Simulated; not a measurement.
**Single-point calculation, with input and output: Ta₁₆N (part 1 of 2)**

Ta₁₆N (slab, 17 atoms in the cell), computed with DFT, PBE, plane waves, PAW, PAW set soft_1, no spin polarisation.

The structure derives from an entry of the Crystallography Open Database.

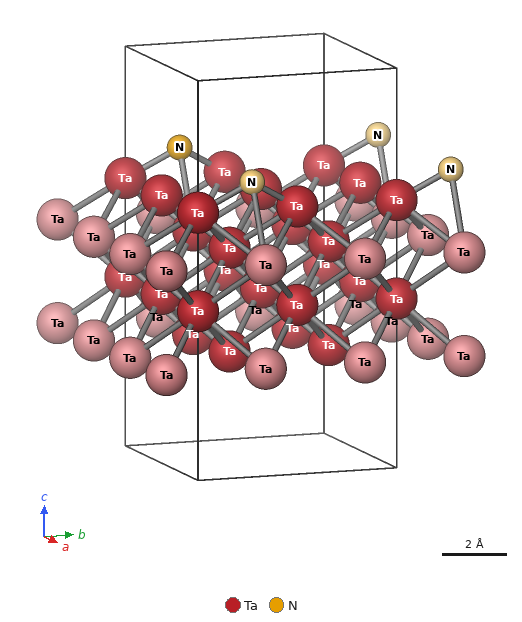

Figure 1. The input geometry (ball-and-stick view of the cell of the calculation, with the vacuum cut short, seen slightly off an axis; neighbours outside the cell are drawn fainter). An atom can appear more than once, as a periodic image. Near neighbours in the periodic cell (some may lie outside the picture): Ta has 4 Ta at 2.78 to 2.87 Å; Ta has 8 Ta at 2.78 to 2.87 Å; Ta has 1 N at 2.74 Å and 8 Ta at 2.78 to 2.87 Å; Ta has 1 N at 1.95 Å and 4 Ta at 2.78 Å; N has 3 Ta at 1.95 to 2.74 Å.

Input
```yaml
crystal:
  lattice:
    - [6.6379342675, 0.0, 0.0]
    - [0.0, 6.6379342675, 0.0]
    - [0.0, 0.0, 20.2996559605]
  atoms:
    - { symbol: Ta, position: [0.25, 0.25, 0.1970476745] }
    - { symbol: Ta, position: [0.25, 0.75, 0.1970476745] }
    - { symbol: Ta, position: [0.75, 0.25, 0.1970476745] }
    - { symbol: Ta, position: [0.75, 0.75, 0.1970476745] }
    - { symbol: Ta, position: [0.0, 0.0, 0.2787970189] }
    - { symbol: Ta, position: [0.0, 0.5, 0.2787970189] }
    - { symbol: Ta, position: [0.5, 0.0, 0.2787970189] }
    - { symbol: Ta, position: [0.5, 0.5, 0.2787970189] }
    - { symbol: Ta, position: [0.25, 0.25, 0.3599139072] }
    - { symbol: Ta, position: [0.25, 0.75, 0.3599139072] }
    - { symbol: Ta, position: [0.75, 0.25, 0.3599139072] }
    - { symbol: Ta, position: [0.75, 0.75, 0.3599139072] }
    - { symbol: Ta, position: [0.0, 0.0, 0.4334879358] }
    - { symbol: Ta, position: [0.0, 0.5, 0.4334879358] }
    - { symbol: Ta, position: [0.5, 0.0, 0.4334879358] }
    - { symbol: Ta, position: [0.5, 0.5, 0.4334879358] }
    - { symbol: "N", position: [0.0625, 0.25, 0.4799721393] }
basis:
  ecutwfc: "250 eV"
kpoints:
  mp_grid: { grid: [4, 4, 1] }
hamiltonian:
  xc: pbe
  pseudopotentials: { kind: paw, paw: { folder: soft_1 } }
scf:
  occupations: { method: gaussian, width: 0.1 }
output:
  forces: true
  eigenvalues: true
efield:
  axis: 3
  dipole_correction: true
  ramp_width: 0.04
```

Hardware: 4 threads of Intel Xeon (Granite Rapids), 32 GiB of memory available, shared host.

Command:
```bash
dft run input.yaml --threads 4 --pin off --max-ram 12288MiB --backend cpu --events-out ev --progress --plain --runs-dir out
```

Log
```
Warning: basis.ecutwfc = 250 eV is below the records' recommended 420 eV, and the density's cutoff is lower with it unless basis.ecutrho_ratio is high enough to keep the records' density cutoff: compare with a run at a higher cutoff
Engine: dft, x86_64-unknown-linux-gnu
Pseudopotentials: kind: paw
Pseudopotential: Ta, paw, valence charge 13, recommended cutoff 420 eV (normal), [file]
Pseudopotential: N, paw, valence charge 5, recommended cutoff 420 eV (normal), [file]
Functional definition: PBE
  parameter kappa = 0.804
  parameter beta = 0.06672455060314922
  exchange = pbe_x(kappa = kappa, mu = beta*pi^2/3)
  correlation = pbe_c(beta = beta)
Crystal: 17 atoms, lattice volume = 894.447 Å³
Basis set: ecut = 250 eV, 8021 PW (Γ), exchange–correlation on 72×72×216 points (8 copies of the dense FFT grid, shifted against one another)
Bands: 128, of which v1, the nominal top of the filled ones, is band 107 counted from 1 (106 counted from 0)
Symmetry: 2 space group operations
Space group: Pm (ITA 6), of the structure as read, at distance tolerance 9.6e-5 Å
k-points: 9 of 16 (time reversal used)
Non-local potential: Ta, projectors of the file, l = 0: 3, l = 1: 2, l = 2: 2, l = 3: 1
Non-local potential: N, projectors of the file, l = 0: 2, l = 1: 2, l = 2: 1
PAW form: soft (Blöchl's): semilocal exchange-correlation on the pseudo side does not see the compensation charge
PAW one-centre angular grid: Ta, 590 points (default); XC on 64 Gauss nodes
PAW one-centre angular grid: N, 110 points (default); XC on 64 Gauss nodes
Initial density: superposition of atomic densities (neutral atoms: chi_scale 0, normalization atom)
Initial wavefunctions: pseudopotential atomic-orbital guess
Functional: x = pbe(κ = 0.804, μ = 0.2195149727645171), c = pbe(β = 0.06672455060314922)
SCF iter   1: F=—  HF=-159315.650921 eV  |F-HF|=—  |Δ(HF+E_count)|=         —  Δρ=5.24e-2  dr2=1.72e2  ethr=3.10e-3  p=0.000 e·Å  D=3.67e-6 V/Å  ΔV_dip=-0.00 eV  dr2_dipole=1.06e1  V_vac-E_F(+/−)=6.79/6.79 eV  ⟨swp⟩=9.6  Hψ=5810  notcnv=0
efield: sawtooth ramp at fractional position 0.8185 (placed from the atoms, in the widest stretch of the axis that holds none; the zero of the levels goes with the place), width 0.0400; the density the first Hamiltonian is built on has a dipole p = 0.000 e·Å; the dipole correction subtracts the counter field D = 3.67e-6 V/Å, which shifts the + side's vacuum level by -0.00 eV against the − side's; the planar-averaged density in the ramp window peaks in size at 1.1e-5 e/Å³
preconditioner: auto → LDOS  [metal: Δε(μ)=0.052 eV  Ē_g=4.735 eV  σ=0.100 eV  W_gap=0.29  n_scr=160 (ndim 8)  ℏωp=11.4 eV  f_vac=0.552  D(μ)=11.28/eV (n_scr^D=56)  β→1.0]
SCF iter   2: F=—  HF=-159369.688587 eV  |F-HF|=—  |Δ(HF+E_count)|=    5.40e1  Δρ=1.06e-1  dr2=2.14e3  ethr=3.10e-3  p=-1.271 e·Å  D=-2.57e-1 V/Å  ΔV_dip=5.22 eV  dr2_dipole=8.62e2  V_vac-E_F(+/−)=2.62/-2.59 eV  ⟨swp⟩=15.3  Hψ=10580  notcnv=0  defer=85  recentre
SCF iter   3: F=—  HF=-159302.567519 eV  |F-HF|=—  |Δ(HF+E_count)|=    6.71e1  Δρ=3.06e-2  dr2=7.32e1  ethr=3.10e-3  p=-0.125 e·Å  D=-2.52e-2 V/Å  ΔV_dip=0.51 eV  dr2_dipole=5.67e0  V_vac-E_F(+/−)=6.09/5.64 eV  ⟨swp⟩=12.4  Hψ=7256  notcnv=0  defer=81
SCF iter   4: F=—  HF=-159296.840063 eV  |F-HF|=—  |Δ(HF+E_count)|=    5.73e0  Δρ=8.29e-3  dr2=1.69e0  ethr=3.10e-3  p=0.828 e·Å  D=1.67e-1 V/Å  ΔV_dip=-3.40 eV  dr2_dipole=9.84e-1  V_vac-E_F(+/−)=4.28/7.67 eV  ⟨swp⟩=6.6  Hψ=2773  notcnv=0  defer=88
SCF iter   5: F=—  HF=-159296.489547 eV  |F-HF|=—  |Δ(HF+E_count)|=   3.51e-1  Δρ=2.81e-3  dr2=3.04e-1  ethr=7.94e-4  p=0.445 e·Å  D=9.01e-2 V/Å  ΔV_dip=-1.83 eV  dr2_dipole=1.07e-1  V_vac-E_F(+/−)=4.34/6.16 eV  ⟨swp⟩=6.4  Hψ=2076  notcnv=0  defer=89
SCF iter   6: F=—  HF=-159296.415228 eV  |F-HF|=—  |Δ(HF+E_count)|=   7.43e-2  Δρ=2.21e-3  dr2=8.53e-2  ethr=1.43e-4  p=0.116 e·Å  D=2.35e-2 V/Å  ΔV_dip=-0.48 eV  dr2_dipole=7.69e-3  V_vac-E_F(+/−)=4.10/4.57 eV  ⟨swp⟩=6.1  Hψ=2034  notcnv=0  defer=72
SCF iter   7: F=—  HF=-159296.414400 eV  |F-HF|=—  |Δ(HF+E_count)|=   8.28e-4  Δρ=1.15e-3  dr2=8.77e-2  ethr=4.00e-5  p=-0.045 e·Å  D=-9.14e-3 V/Å  ΔV_dip=0.19 eV  dr2_dipole=3.47e-2  V_vac-E_F(+/−)=3.97/3.79 eV  ⟨swp⟩=3.4  Hψ=1855  notcnv=0  defer=70
SCF iter   8: F=—  HF=-159296.411297 eV  |F-HF|=—  |Δ(HF+E_count)|=   3.10e-3  Δρ=6.91e-4  dr2=5.78e-2  ethr=4.00e-5  p=-0.053 e·Å  D=-1.07e-2 V/Å  ΔV_dip=0.22 eV  dr2_dipole=2.39e-2  V_vac-E_F(+/−)=3.96/3.74 eV  ⟨swp⟩=1.8  Hψ=1154  notcnv=0  defer=69
SCF iter   9: F=—  HF=-159296.408704 eV  |F-HF|=—  |Δ(HF+E_count)|=   2.59e-3  Δρ=2.88e-4  dr2=1.78e-2  ethr=2.72e-5  p=-0.051 e·Å  D=-1.04e-2 V/Å  ΔV_dip=0.21 eV  dr2_dipole=9.46e-3  V_vac-E_F(+/−)=3.96/3.75 eV  ⟨swp⟩=1.3  Hψ=1116  notcnv=0  defer=68
SCF iter  10: F=—  HF=-159296.407810 eV  |F-HF|=—  |Δ(HF+E_count)|=   8.94e-4  Δρ=1.33e-4  dr2=1.09e-3  ethr=8.37e-6  p=0.002 e·Å  D=4.21e-4 V/Å  ΔV_dip=-0.01 eV  dr2_dipole=2.92e-5  V_vac-E_F(+/−)=3.99/4.00 eV  ⟨swp⟩=2.8  Hψ=1452  notcnv=0  defer=68
SCF iter  11: F=—  HF=-159296.407973 eV  |F-HF|=—  |Δ(HF+E_count)|=   1.63e-4  Δρ=3.60e-5  dr2=3.49e-5  ethr=5.10e-7  p=0.007 e·Å  D=1.47e-3 V/Å  ΔV_dip=-0.03 eV  dr2_dipole=3.87e-6  V_vac-E_F(+/−)=3.98/4.01 eV  ⟨swp⟩=2.7  Hψ=1558  notcnv=0  defer=68
SCF iter  12: F=—  HF=-159296.410444 eV  |F-HF|=—  |Δ(HF+E_count)|=   2.47e-3  Δρ=1.16e-5  dr2=3.35e-6  ethr=1.64e-8  p=0.009 e·Å  D=1.85e-3 V/Å  ΔV_dip=-0.04 eV  dr2_dipole=4.61e-9  V_vac-E_F(+/−)=3.98/4.02 eV  ⟨swp⟩=3.8  Hψ=2039  notcnv=0  defer=68
SCF iter  13: F=—  HF=-159296.410443 eV  |F-HF|=—  |Δ(HF+E_count)|=   3.92e-7  Δρ=3.77e-6  dr2=5.09e-7  ethr=1.57e-9  p=0.010 e·Å  D=1.97e-3 V/Å  ΔV_dip=-0.04 eV  dr2_dipole=2.52e-8  V_vac-E_F(+/−)=3.98/4.02 eV  ⟨swp⟩=2.8  Hψ=1497  notcnv=0  defer=68
SCF iter  14: F=-159296.410444 eV  HF=-159296.410444 eV  |F-HF|=8.06e-8  |Δ(HF+E_count)|=   4.66e-7  Δρ=1.19e-6  dr2=3.72e-8  ethr=4.69e-11  p=0.010 e·Å  D=1.99e-3 V/Å  ΔV_dip=-0.04 eV  dr2_dipole=5.13e-12  V_vac-E_F(+/−)=3.98/4.02 eV  ⟨swp⟩=23.6  Hψ=7337  notcnv=0
WARN: efield: at this solve's end the planar-averaged density reaches 1.44e-5 e/Å³ inside the ramp window [0.7692, 0.9078] (bound 1e-5 e/Å³), and -1.04e-5 e/Å³ on another of its planes; by the running means of the window's planes the mean density over a ramp is at most 1.09e-5 e/Å³, which is held to the bound (the quickstart, § The vacuum guard, A window that rings); the window's nearer edge stands 5.87 Å from this solve's nearest atom along the axis. Its work functions, free energy, forces, stress, dipole, levels and responses can be off, and this figure does not tell by how much. A short vacuum, a low `basis.ecutwfc` or `basis.ecutrho_ratio` and negative occupations (`scf.occupations.method`) can put density there. See the manual's quickstart, § The vacuum guard
SCF 1 converged in 14 iterations: F = -159296.410444 eV  dr2 = 3.72e-8
  greatest PAW one-centre occupation: 1.002 electrons in one spin orbital (limit 2), on the Ta atom at site 12 (counted from 0), in its partial waves of l = 1
```

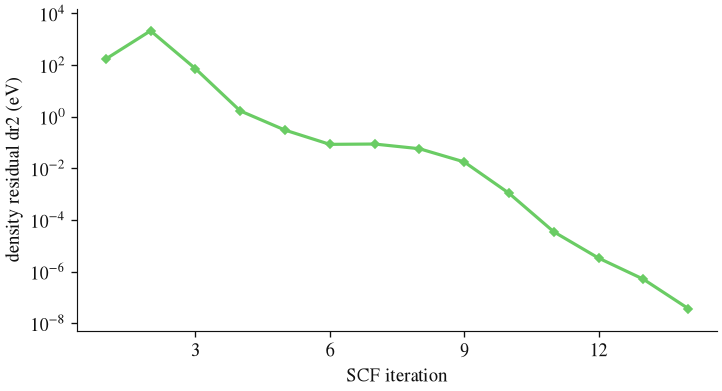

Figure 2. Convergence of the self-consistent field: density residual dr2 against the SCF iteration. The residual comes down, with one marked jump up, by a factor of about 10, at step 2.

```
SCF converged after 14 iterations
Free energy (F): -159296.410444 eV
Harris-Foulkes:  -159296.410444 eV  (|F-HF|=8.06e-8)
Internal energy: -159296.323902 eV  (E = F + TS)
E sigma→0 (E₀):  -159296.367173 eV
Entropy (-TS):   -0.086543 eV (-5.091 meV/atom)
Fermi energy:    3.680159 eV
Dipole field:    D = 0.001989 V/Å  (p = 0.009833 e·Å, saw-weighted, corrected)
Work function:   Φ+ = 3.9830 eV   Φ− = 4.0234 eV
Levels:          The Fermi level and band energies are counted from a zero that moves with the ramp; work functions are not
Vacuum region:   at the solve's end the planar-averaged density reaches 1.44e-5 e/Å³ inside the ramp window [0.7692, 0.9078] (bound 1e-5 e/Å³), and -1.04e-5 e/Å³ on another of its planes; by the running means of the window's planes the mean density over a ramp is at most 1.09e-5 e/Å³, which is held to the bound (the quickstart, § The vacuum guard, A window that rings)
--- Per-component energies (eV) ---
  E_band       = -4911.373273
  E_kinetic    = 6380.970933
  E_local      = -154373.448368  (includes V_loc(G=0)·N_el)
  E_nonlocal   = -152.758191
  E_hartree    = 74334.675196
  E_xc         = -5174.784166
  E_vxc        = -3781.695253  (∫ρ·V_xc dr)
  E_paw        = -132989.100065  (= ΣΔE_a)
  E_vpaw       = -1653.940805  (= ΣTr[D̂ρ^β])
  E_aug_tail   = 0.023116  (compensation charges beyond the density's cutoff)
  E_efield     = 0.000010  (sawtooth field / dipole correction)
  E_vefield    = 0.149506  (∫n·V_field dr)
  E_ewald      = 52678.097635
  E_smearing   = -0.086543  (= −TS)
  E_closure    = -0.000000  (closes the sum)
  Σ components = -159296.410444   (vs F -159296.410444, Δ=0.00e0)
```
